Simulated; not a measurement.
# BeSi: single-point calculation

BeSi (4 atoms in the cell), computed with DFT, PBE, dispersion d3bj, plane waves, PAW, no spin polarisation.

The structure was made by a generator, so it may or may not be a known phase. Figures and captions count atoms from 1; the log counts them from 0 in places.

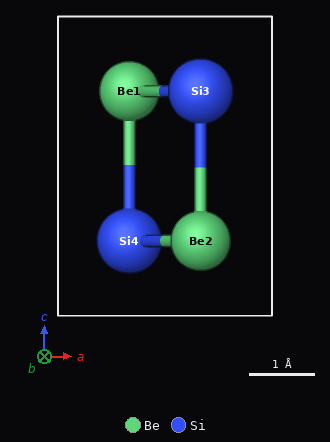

*The structure (ball-and-stick view of the cell of the calculation, along the b axis; atoms are numbered from 1 in the order of the input).*

Near neighbours in the crystal (not all of them lie inside the picture): Be has 5 Si at 2.21 to 2.31 Å; Si has 5 Be at 2.21 to 2.31 Å.

### Input file
```yaml
crystal:
  lattice:
    - [3.8196813074, 0.0, 0.0]
    - [-1.9098406537, 3.3079410466, 0.0]
    - [0.0, 0.0, 4.6228060098]
  atoms:
    - { symbol: Be, position: [0.3333333333, 0.6666666667, 0.75] }
    - { symbol: Be, position: [0.6666666667, 0.3333333333, 0.25] }
    - { symbol: Si, position: [0.6666666667, 0.3333333333, 0.75] }
    - { symbol: Si, position: [0.3333333333, 0.6666666667, 0.25] }
basis:
  ecutwfc: 420
kpoints:
  mp_grid: { grid: [15, 15, 8] }
hamiltonian:
  xc: pbe
  dispersion: d3bj
scf:
  occupations: { method: gaussian, width: 0.1 }
output:
  forces: true
  eigenvalues: true
  stress: true
```

Run on 1 thread of Arm Neoverse V2, 128 GiB of memory available, shared host.

Launch command:
```bash
dft run input.yaml --threads 1 --pin off --max-ram 2048MiB --backend cpu --events-out ev --progress --plain --runs-dir out
```

### What the program printed
```
Engine: dft, aarch64-unknown-linux-gnu
Pseudopotentials: kind: paw
Pseudopotential: Be, paw, valence charge 2, recommended cutoff 420 eV (normal), Be.paw
Pseudopotential: Si, paw, valence charge 4, recommended cutoff 420 eV (normal), Si.paw
Functional definition: PBE
  parameter kappa = 0.804
  parameter beta = 0.06672455060314922
  exchange = pbe_x(kappa = kappa, mu = beta*pi^2/3)
  correlation = pbe_c(beta = beta)
Crystal: 4 atoms, lattice volume = 58.410 Å³
Basis set: ecut = 420 eV, 1143 PW (Γ), exchange–correlation on 54×54×64 points (8 copies of the dense FFT grid, shifted against one another)
Bands: 10, of which v1, the nominal top of the filled ones, is band 6 counted from 1 (5 counted from 0)
Symmetry: 24 space group operations
Space group: P63/mmc (ITA 194), of the structure as read, at distance tolerance 3.9e-5 Å
k-points: 135 of 1800
Non-local potential: Be, projectors of the file, l = 0: 2, l = 1: 2, l = 2: 1
Non-local potential: Si, projectors of the file, l = 0: 2, l = 1: 2, l = 2: 2
PAW form: soft (Blöchl's): semilocal exchange-correlation on the pseudo side does not see the compensation charge
PAW one-centre angular grid: Be, 110 points (default); XC on 64 Gauss nodes
PAW one-centre angular grid: Si, 110 points (default); XC on 64 Gauss nodes
Initial density: superposition of atomic densities (neutral atoms: chi_scale 0, normalization atom), corrected by the library's trained network
Initial wavefunctions: pseudopotential atomic-orbital guess
Functional: x = pbe(κ = 0.804, μ = 0.2195149727645171), c = pbe(β = 0.06672455060314922)
SCF iter   1: F=—  HF=-1455.909266 eV  |F-HF|=—  |Δ(HF+E_count)|=         —  Δρ=2.61e-3  dr2=3.90e-3  ethr=1.77e-3  ⟨swp⟩=5.8  Hψ=10500  notcnv=0
preconditioner: auto → none  [metal: Δε(μ)=0.010 eV  Ē_g=7.375 eV  σ=0.100 eV  W_gap=0.06  n_scr=8 (ndim 8)  ℏωp=16.8 eV  f_vac=0.000  D(μ)=1.14/eV (n_scr^D=2)  sad-step TF]
SCF iter   2: F=—  HF=-1455.909986 eV  |F-HF|=—  |Δ(HF+E_count)|=   7.19e-4  Δρ=1.52e-3  dr2=1.39e-3  ethr=3.25e-5  ⟨swp⟩=1.9  Hψ=2805  notcnv=0
SCF iter   3: F=—  HF=-1455.910355 eV  |F-HF|=—  |Δ(HF+E_count)|=   3.69e-4  Δρ=1.77e-4  dr2=2.62e-5  ethr=1.16e-5  ⟨swp⟩=2.7  Hψ=2179  notcnv=0
SCF iter   4: F=—  HF=-1455.910387 eV  |F-HF|=—  |Δ(HF+E_count)|=   3.20e-5  Δρ=3.59e-5  dr2=5.28e-7  ethr=2.19e-7  ⟨swp⟩=2.0  Hψ=2120  notcnv=0
iter 5 did not close the SCF: its close was put off for the readings that it lacked (scf_convergence_deferred on its scf_iter line)
SCF iter   5: F=-1455.910388 eV  HF=-1455.910388 eV  |F-HF|=3.38e-9  |Δ(HF+E_count)|=   1.20e-6  Δρ=6.77e-6  dr2=2.64e-8  ethr=4.40e-9  ⟨swp⟩=2.1  Hψ=2142  notcnv=0
SCF iter   6: F=-1455.910388 eV  HF=-1455.910388 eV  |F-HF|=2.68e-10  |Δ(HF+E_count)|=   1.04e-8  Δρ=1.00e-6  dr2=6.74e-10  ethr=2.20e-10  ⟨swp⟩=2.5  Hψ=5093  notcnv=0
the search or the solves at the SCF's close seem to have found levels that the self-consistency loop had missed (the run counts 1). By its estimate they hold under 1e-12 electrons; where the run keeps them, the occupations were computed again with them
SCF 1 converged in 6 iterations: F = -1455.910388 eV  dr2 = 6.74e-10
  greatest PAW one-centre occupation: 0.671 electrons in one spin orbital (limit 2), on the Si atom at site 3 (counted from 0), in its partial waves of l = 0
```

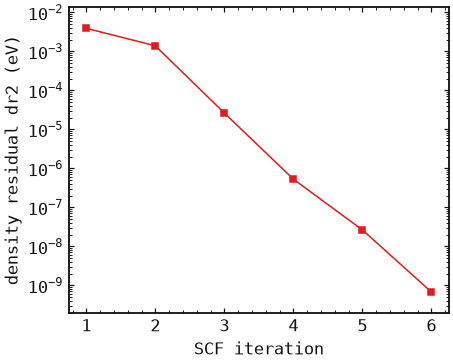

*Convergence of the self-consistent field: density residual dr2 against the SCF iteration.*

The residual falls at every step.

```
SCF converged after 6 iterations
Free energy (F): -1455.910388 eV
Harris-Foulkes:  -1455.910388 eV  (|F-HF|=2.68e-10)
Internal energy: -1455.904693 eV  (E = F + TS)
E sigma→0 (E₀):  -1455.907541 eV
Entropy (-TS):   -0.005695 eV (-1.424 meV/atom)
Fermi energy:    6.189761 eV
--- Per-component energies (eV) ---
  E_band       = 18.288874
  E_kinetic    = 118.445057
  E_local      = -48.872933  (includes V_loc(G=0)·N_el)
  E_nonlocal   = 62.531003
  E_hartree    = 13.228370
  E_xc         = -148.329417
  E_vxc        = -132.898271  (∫ρ·V_xc dr)
  E_paw        = -1144.269438  (= ΣΔE_a)
  E_vpaw       = -7.372763  (= ΣTr[D̂ρ^β])
  E_aug_tail   = 0.000012  (compensation charges beyond the density's cutoff)
  E_ewald      = -307.455984
  E_disp       = -1.181363  (pairwise vdW)
  E_smearing   = -0.005695  (= −TS)
  E_closure    = -0.000000  (closes the sum)
  Σ components = -1455.910388   (vs F -1455.910388, Δ=0.00e0)
--- Forces (eV/Å), atoms counted from 1 ---
  atom   1  Be     0.00000000    -0.00000000     0.00000000
  atom   2  Be    -0.00000000     0.00000000     0.00000000
  atom   3  Si    -0.00000000     0.00000000     0.00000000
  atom   4  Si     0.00000000    -0.00000000     0.00000000
  max |Σ_I F_I| component: 4.63e-17 eV/Å
--- Stress (GPa, compression-positive) ---
       -0.062562       0.000000      -0.000000
        0.000000      -0.062562      -0.000000
       -0.000000      -0.000000      -0.201269
  P = ⅓ Tr σ = -0.1088 GPa (-1.088 kbar)
--- Band table (eV; the first three rows and the last of 135) ---
  k-point 0: bands = ["-5.1478", "0.8907", "0.9022", "4.6976", "4.6976", "8.0199", "8.8765", "8.8765", "9.1239", "9.1239"]
  k-point 1: bands = ["-5.0527", "-0.5094", "2.4748", "4.7922", "4.7922", "8.0658", "8.6155", "8.6155", "9.1117", "9.1117"]
  k-point 2: bands = ["-4.7676", "-1.7346", "4.2079", "5.0745", "5.0745", "7.8299", "7.8299", "8.2098", "8.8877", "9.3853"]
  k-point 134: bands = ["-1.4931", "-1.4931", "0.9275", "0.9275", "2.6877", "2.6877", "10.4841", "10.4841", "10.6084", "10.6084"]
```

### Results in brief

- outcome: converged
- space group (tolerance 0.01 Å): P6₃/mmc (194)
- electrons treated: 12
- free energy: −1455.9104 eV
- Fermi energy: 6.190 eV
- gap on the k-point mesh: none (metallic)
- pressure: −0.11 GPa
- largest force (length of the vector): under 0.001 eV/Å
- wall time: 5.7 s
- peak memory: 0.35 GiB

Settings chosen away from the usual ones: kpoints.mp_grid.grid set to [15, 15, 8] (from [12, 12, 6]).
